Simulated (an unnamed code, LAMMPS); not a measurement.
**What do other settings change for liquid aqueous KCl at 333 K (171 atoms)?**

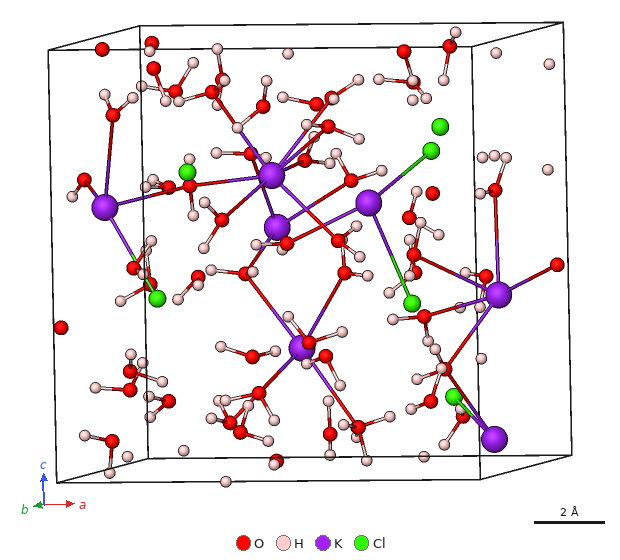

The cell (oxygen red, hydrogen pink, potassium purple, chlorine green). Bonds to atoms that aren't drawn are left out. Some periodic images of atoms are drawn too.

Density of this cell: 1.20 g/cm³. The cell holds 171 atoms: 53 O, 106 H, 6 K and 6 Cl. Its edges and angles: a = 12.480 Å, b = 12.480 Å, c = 12.480 Å, α = 90.0°, β = 90.0°, γ = 90.0°. 53 H2O, 6 K+, 6 Cl- placed at random, at 1.2 g/cm³; overlaps pushed apart, then 10 ps at 433 K with Joung-Cheatham ions (J. Phys. Chem. B 112, 9020 (2008)); SPC/E water (Berendsen, Grigera and Straatsma, J. Phys. Chem. 91, 6269 (1987)). Snapshot after 20 ps at 333 K and fixed volume.

Geometry: as built.

Reference run: Kohn-Sham DFT, PBE, PAW (set soft_2), plane waves (unnamed code), cutoff 420 eV, Γ point, fixed occupations.

| Quantity | Value |
| --- | --- |
| r.m.s. force component | 0.5331 eV/Å |
| pressure | -1.719 GPa |
| gap (highest filled to lowest empty level) | 3.885 eV |
| SCF cycles | 9 |
| time | 2.5 s on 1 × NVIDIA H100 80GB HBM3 with 11 threads of AMD EPYC 7R13 (Zen 3), shared host |

**Question.** The same geometry is run again with each of these changes. How far do the results move, and how long does each run take?
- functional HSE06
- functional r2SCAN (500 eV)
- functional LDA
- functional HSE06, support functions
- functional PBE0
- functional PBEsol
- functional B3LYP
- scf.n_extra_bands = 8

Differences are against the plane-wave reference (Kohn-Sham DFT, PBE, PAW (set soft_2), plane waves), whose r.m.s. force component is 0.533 eV/Å. Energies are set beside the reference only for runs with its functional, potentials and electron count. Times are for 1 × NVIDIA H100 80GB HBM3 with 11 threads of AMD EPYC 7R13 (Zen 3), shared host. The reference's time includes grids, which some other runs skip.

| run | Δ force, r.m.s. (meV/Å) | share of r.m.s. force (%) | Δ energy (meV/atom) | Δ pressure (GPa) | Δ gap (eV) | cycles | time | host memory (GiB) | planned on the GPU (GiB) |
| --- | --- | --- | --- | --- | --- | --- | --- | --- | --- |
| reference | - | - | - | - | - | 9 | 2.5 s | 1.3 | 5 |
| functional HSE06 | 344 | 64.5 | - | -1.91 | 1.81 | 15 | 21 s | 5.1 | 5.7 |
| functional r2SCAN (500 eV) | 256 | 48.0 | - | -2.01 | 0.600 | 9 | 3.3 s | 1.6 | 5.9 |
| functional LDA | 165 | 31.0 | - | -1.86 | -0.316 | 10 | 2.2 s | 1.2 | 5.1 |
| functional HSE06, support functions | 355 | 66.5 | - | -1.97 | 1.81 | 12 | 16 s | 2.2 | 9.5 |
| functional PBE0 | 345 | 64.8 | - | -1.93 | 2.59 | 16 | 21 s | 5.2 | 5.7 |
| functional PBEsol | 96.2 | 18.0 | - | -0.670 | -0.0537 | 9 | 2.6 s | 1.3 | 5 |
| functional B3LYP | 311 | 58.4 | - | -1.22 | 2.04 | 39 | 23 s | 5.2 | 5.7 |
| scf.n_extra_bands = 8 | 0.018 | 0.0034 | 0 | 0 | 0 | 9 | 2.5 s | 1.3 | 4.6 |

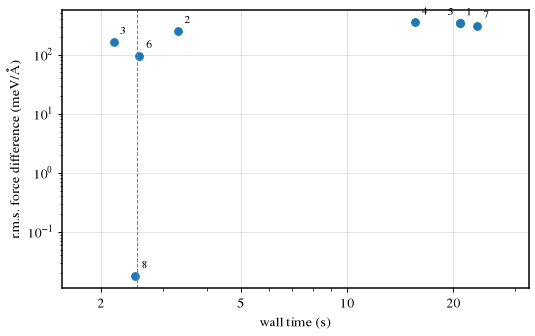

Force difference from the reference against wall time; the dashed line marks the reference's time. Points: 1 functional HSE06; 2 functional r2SCAN (500 eV); 3 functional LDA; 4 functional HSE06, support functions; 5 functional PBE0; 6 functional PBEsol; 7 functional B3LYP; 8 scf.n_extra_bands = 8.

Among the changes of functional, dispersion, potentials or spin set against this reference that can be judged, functional PBE0 moves the forces most, by 345 meV/Å r.m.s. (65 %). Left aside, for changing more than the model or being in doubt: functional HSE06, support functions (355 meV/Å). The setting scf.n_extra_bands = 8 changes forces by 0.018 meV/Å r.m.s. The gap changes by +1.81 eV with HSE06. 

[Hosts, paths, dates, database ids (printed as entryN), source tags and the programs' standing remarks are cut or masked in the printed files.]
